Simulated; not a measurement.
## BAs: band edges, effective masses and transport

How do electrons and holes move in BAs? Find the band edges, their curvature and the transport coefficients against doping.

Program: an electronic-structure code. Level of theory: DFT LDA, scalar-relativistic, plane waves, PAW. Results are calculated unless marked as measured.

**What experiment says.**

“Basic Physical Properties of Cubic Boron Arsenide” (2019, arxiv:1911.11281) reports for BAs, zinc blende, by UV-visible absorption (single crystal grown by chemical vapor transport, 300 K): band gap (indirect optical gap from absorption edge) 1.82 eV [room-temperature optical absorption edge, not a zero-temperature fundamental gap].

Most raw output is cut from this account.

### 1. The starting structure

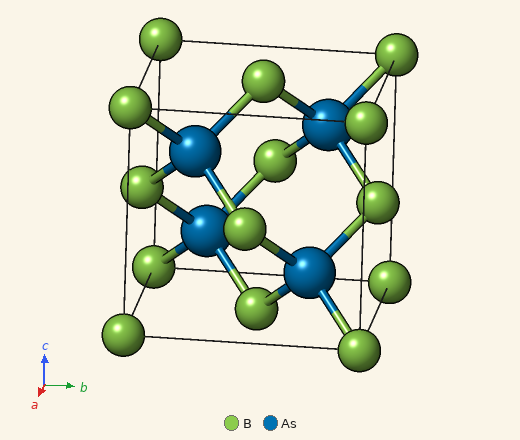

Start, viewed slightly off an axis; boron green, arsenic blue. This picture shows the conventional cell, with its axes. Bonds to atoms that aren't drawn are left out. Some periodic images of atoms are drawn too.

Coordinates:

```cif
data_structure
_symmetry_space_group_name_H-M 'P 1'
_symmetry_Int_Tables_number 1
_cell_length_a 3.3778
_cell_length_b 3.3778
_cell_length_c 3.3778
_cell_angle_alpha 60.000
_cell_angle_beta 60.000
_cell_angle_gamma 60.000
_cell_volume 27.25
loop_
_atom_site_label
_atom_site_type_symbol
_atom_site_fract_x
_atom_site_fract_y
_atom_site_fract_z
_atom_site_occupancy
B1 B 0.00000 0.00000 0.00000 1
As2 As 0.75000 0.75000 0.75000 1
```

### 2. A first look on a coarse mesh

A coarse mesh with broad smearing shows cheaply whether there is a gap and how far the cell is from rest. The later settings follow from it.

File input.yaml:

```yaml
crystal:
  lattice:
    - [0.0, 2.3885, 2.3885]
    - [2.3885, 0.0, 2.3885]
    - [2.3885, 2.3885, 0.0]
  atoms:
    - { symbol: B, position: [0.0, 0.0, 0.0] }
    - { symbol: As, position: [0.75, 0.75, 0.75] }
kpoints:
  mp_grid: { grid: [6, 6, 6] }
hamiltonian:
  xc: lda
scf:
  occupations: { method: gaussian, width: 0.05 }
output:
  forces: true
  stress: true
  eigenvalues: true
```

The run is started by

```
> dft run input.yaml --threads 8 --pin off --max-ram 16384MiB --backend cpu --events-out ev --progress --plain --runs-dir out
```

Wall time 0.57 s (8 threads of Intel Xeon at 2.70GHz, shared host); peak memory 0.32 GiB.

A gap read on the k-mesh alone can miss the band edges.

This step gave:

| Item | Value |
| --- | --- |
| free energy | -4923.5003 eV |
| pressure | -3.896 GPa |
| energy per atom | -2461.7502 eV |
| volume per atom | 13.63 Å³ |
| VBM k | 0, 0, 0 |
| CBM k | 0, 0.3333, 0.3333 |
| gap on the ground-state mesh | 1.228 eV |
| direct gap on the ground-state mesh | 3.250 eV |

The cell starts stretched (-3.9 GPa), and the mesh shows a gap of 1.23 eV.

### 3. Run at the given cell

The cell keeps its given size, so that the results do not carry the functional's error in volume. Symmetry or small forces leave the ions in place.

input.yaml, the sections that differ from step 2:

```yaml
kpoints:
  mp_grid: { grid: [10, 10, 10] }
scf:
  occupations: { method: gaussian, width: 0.02 }
output:
  forces: true
  stress: true
  eigenvalues: true
  populations: true
  write_density: true
  write_potential: true
  elf: true
  volumetric_format: npy
# crystal, hamiltonian: as in step 2
```

Wall time 0.83 s (8 threads); peak memory 0.37 GiB.

Numbers from this step:

| Quantity | Value |
| --- | --- |
| free energy | -4923.5192 eV |
| pressure | -3.928 GPa |
| energy per atom | -2461.7596 eV |
| CBM k | 0, 0.4, 0.4 |
| gap on the ground-state mesh | 1.129 eV |
| direct gap on the ground-state mesh | 3.253 eV |

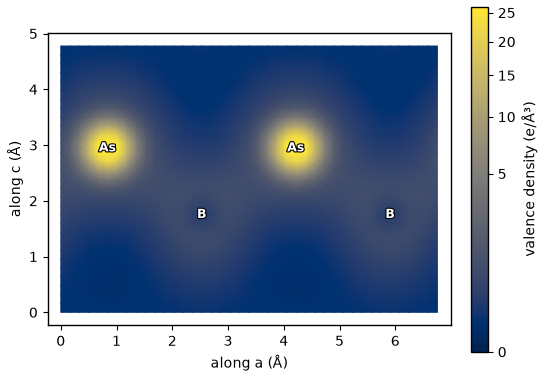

Valence density in the ac plane of a cell with a along [110], b along [-110] and c along [001] of the cube at fractional y = 0.000, with atoms of B and As within 0.2 Å of it. It is the smooth field of the valence electrons, not physical close to the nuclei. The map starts off the cell's origin, so that atoms lie inside it. The colour scale is stretched toward low values.

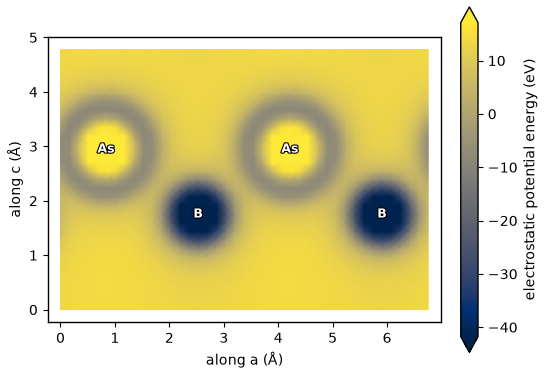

Electrostatic potential energy in the ac plane of a cell with a along [110], b along [-110] and c along [001] of the cube at fractional y = 0.000, with atoms of B and As within 0.2 Å of it. With pseudopotentials it is smooth inside the atoms' cores, unlike the true potential. The map starts off the cell's origin, so that atoms lie inside it.

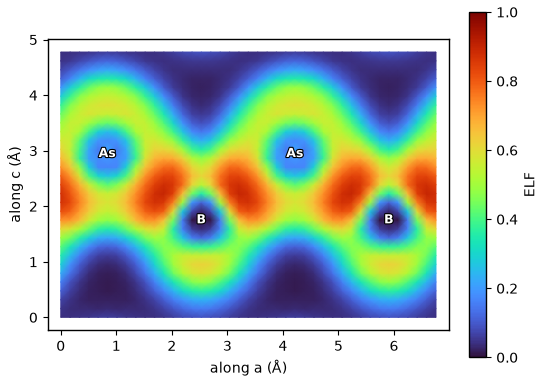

ELF in the ac plane of a cell with a along [110], b along [-110] and c along [001] of the cube at fractional y = 0.000, with atoms of B and As within 0.2 Å of it. It is the smooth field of the valence electrons, not physical close to the nuclei. The map starts off the cell's origin, so that atoms lie inside it.

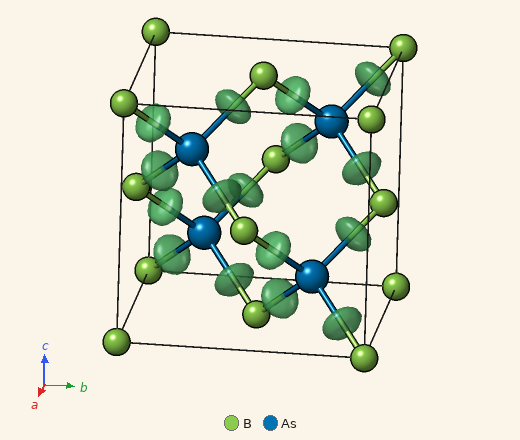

Surface of ELF = 0.82. Bonds to atoms that aren't drawn are left out.

Between step 2 and this run (k-mesh 10×10×10 and smearing width 0.02 eV) the value for the gap on the ground-state mesh moves from 1.23 eV to 1.13 eV.

### 4. Band mesh and path

Transport needs the bands over the whole zone. They are solved at fixed density on 18×18×18 points, with empty bands.

input.yaml, the sections that differ from step 3:

```yaml
kpoints:
  mp_grid: { grid: [10, 10, 10] }
  band_path:
    path:
      - [[0.0, 0.0, 0.0], [-0.5, -0.5, 0.0], [-0.375, -0.375, 0.25]]
      - [[-0.375, 0.0, 0.375], [0.0, 0.0, 0.0], [0.0, 0.0, 0.5], [-0.5, -0.25, 0.25], [-0.5, -0.5, 0.0]]
    npoints: 8
scf:
  occupations: { method: gaussian, width: 0.01 }
  n_extra_bands: 8
output:
  eigenvalues: true
  boltztrap: { nscf_kmesh: [18, 18, 18] }
checkpoint:
  read: start.run
  write: ck
  compress: false
  write_wavefunctions: false
  write_every: 100000
# crystal, hamiltonian: as in step 3
```

Elapsed: 1.4 s, on 8 threads; peak memory 0.36 GiB.

The electronic bands at the labelled points (eV, zero at the Fermi level of the run; v1 is the highest filled band, c1 the lowest empty one):

```csv
point,v3,v2,v1,c1,c2,c3,c4
Γ,-0.56,-0.56,-0.56,2.69,2.69,2.69,4.08
X,-8.98,-4.63,-4.63,0.78,0.87,10.69,10.69
U,-8.59,-6.53,-4.04,1.43,4.92,8.59,9.10
jump to K,-8.59,-6.53,-4.04,1.43,4.92,8.59,9.10
Γ,-0.56,-0.56,-0.56,2.69,2.69,2.69,4.08
L,-9.31,-2.38,-2.38,2.11,4.20,4.20,8.15
W,-8.49,-6.06,-5.76,4.63,5.29,6.14,6.48
X,-8.98,-4.63,-4.63,0.78,0.87,10.69,10.69
```

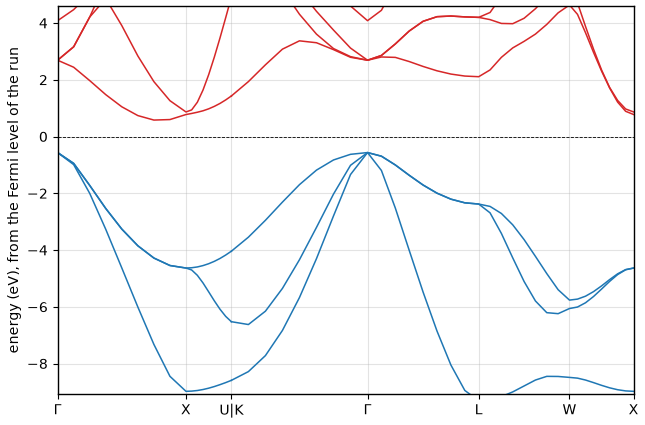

Electronic bands along the path; lines of filled and empty bands in two colours.

On this path the gap is indirect, 1.15 eV, with the valence top at Γ and the conduction bottom between Γ and X. The least direct gap is 3.25 eV.

### 5. Search between mesh points

An extremum need not lie on a mesh point. Small steps around each candidate give slope and curvature, and a Newton step moves towards the true extremum.

input.yaml, the sections that differ from step 4:

```yaml
kpoints:
  mp_grid: { grid: [10, 10, 10] }
output:
  eigenvalues: true
  eigenstates:
    kpoints:
      - [0.0, 0.388888889, 0.388888889]
      - [0.0, 0.41294515, 0.41294515]
      - [0.024056261, 0.388888889, 0.41294515]
      - [0.024056261, 0.41294515, 0.388888889]
      - [0.017010345, 0.405899234, 0.42290958]
      - [-0.017010345, 0.405899234, 0.388888889]
      - [0.017010345, 0.42290958, 0.405899234]
      - [-0.017010345, 0.388888889, 0.405899234]
      - [0.034020691, 0.405899234, 0.405899234]
      - [0.0, 0.371878543, 0.405899234]
      - [0.0, 0.364832628, 0.364832628]
      - [-0.024056261, 0.388888889, 0.364832628]
      - [-0.024056261, 0.364832628, 0.388888889]
      - [-0.017010345, 0.371878543, 0.354868198]
      - [0.017010345, 0.371878543, 0.388888889]
      - [-0.017010345, 0.354868198, 0.371878543]
      - [0.017010345, 0.388888889, 0.371878543]
      - [-0.034020691, 0.371878543, 0.371878543]
      - [0.0, 0.405899234, 0.371878543]
# crystal, hamiltonian, scf, checkpoint: as in step 4
```

Wall time 0.85 s (8 threads); peak memory 0.36 GiB.

### 6. Search between mesh points

input.yaml, the sections that differ from step 5:

```yaml
output:
  eigenvalues: true
  eigenstates:
    kpoints:
      - [0.0, 0.399927012, 0.399927012]
      - [0.0, 0.407945766, 0.407945766]
      - [0.008018754, 0.399927012, 0.407945766]
      - [0.008018754, 0.407945766, 0.399927012]
      - [0.005670115, 0.405597128, 0.411267243]
      - [-0.005670115, 0.405597128, 0.399927012]
      - [0.005670115, 0.411267243, 0.405597128]
      - [-0.005670115, 0.399927012, 0.405597128]
      - [0.01134023, 0.405597128, 0.405597128]
      - [0.0, 0.394256897, 0.405597128]
      - [0.0, 0.391908259, 0.391908259]
      - [-0.008018754, 0.399927012, 0.391908259]
      - [-0.008018754, 0.391908259, 0.399927012]
      - [-0.005670115, 0.394256897, 0.388586782]
      - [0.005670115, 0.394256897, 0.399927012]
      - [-0.005670115, 0.388586782, 0.394256897]
      - [0.005670115, 0.399927012, 0.394256897]
      - [-0.01134023, 0.394256897, 0.394256897]
      - [0.0, 0.405597128, 0.394256897]
# crystal, kpoints, hamiltonian, scf, checkpoint: as in step 5
```

Wall time 0.83 s (8 threads); peak memory 0.35 GiB.

### 7. Effective masses

Central differences along 13 directions give the curvature at each extremum. Two step lengths are used, which the caption names.

input.yaml, the sections that differ from step 6:

```yaml
output:
  eigenvalues: true
  eigenstates:
    kpoints:
      - [0.0, 0.400289041, 0.400289041]
      - [0.0, 0.403330174, 0.403330174]
      - [0.003041133, 0.400289041, 0.403330174]
      - [0.003041133, 0.403330174, 0.400289041]
      - [0.002150406, 0.402439447, 0.404589852]
      - [-0.002150406, 0.402439447, 0.400289041]
      - [0.002150406, 0.404589852, 0.402439447]
      - [-0.002150406, 0.400289041, 0.402439447]
      [... 98 more points cut here ...]
# crystal, kpoints, hamiltonian, scf, checkpoint: as in step 6
```

Wall time 1 s (8 threads); peak memory 0.36 GiB.

This step gave:

* gap: 1.129 eV
* least direct gap at the extrema: 3.253 eV

Principal masses from central differences at 0.008 and 0.03 1/Å; none where several bands meet, where no mass tensor could be fitted or where the gap at the point is too small for a parabola. Band extrema:

```csv
band,point,k1,k2,k3,valleys in the zone,degeneracy,E - E_VBM (eV),direct gap there (eV),m1 (m_e),m2 (m_e),m3 (m_e),DOS mass of one valley (m_e),conductivity mass (m_e),non-parabolicity (1/eV)
conduction,Γ-X 0.80,0,0.4003,0.4003,6,1,1.129,4.974,0.214,0.214,1.11,0.371,0.293,-
valence,Γ,0,0,0,1,3,0,3.253,-,-,-,-,-,-
```

Cartesian directions of the cell. Directional masses, by row:

```csv
band,point,branch from the edge,offset from the edge (eV),m along 100 (m_e),m along 010 (m_e),m along 001 (m_e),m along 110 (m_e),m along 101 (m_e),m along 011 (m_e),m along 111 (m_e)
conduction,Γ-X 0.80,1,0,1.11,0.214,0.214,0.359,0.359,0.214,0.293
valence,Γ,1,0,0.233,0.233,0.233,1.9,1.9,1.9,0.562
valence,Γ,2,0,0.233,0.233,0.233,0.233,0.233,0.233,0.562
valence,Γ,3,0,0.225,0.225,0.225,0.122,0.122,0.122,0.106
```

The band alignment (eV, zero at the valence-band maximum):

```csv
,energy (eV)
conduction Γ-X 0.80,1.13
valence Γ,0.00
valence Γ,0.00
valence Γ,0.00
```

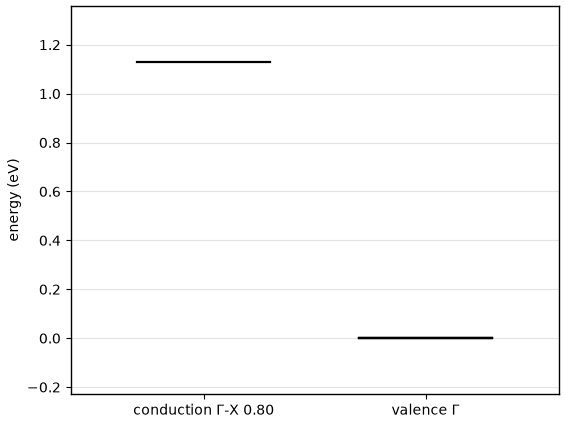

Band alignment.

The refined gap is 1.129 eV, within a few meV of the value on the ground-state mesh. The valence top is threefold here, which spin–orbit coupling would split.

(Continued in part 2 of 2.)

[Launcher and loader lines and one remark on files are left out of these logs.]

[Logs are printed without paths, hosts, clocks, repeated set-up lines and the standing remarks that a program may print on its own settings, such as how far it seeks lower states.]

[Hosts, paths, dates, database ids (printed as entryN), source tags and the programs' standing remarks are cut or masked in the printed files.]
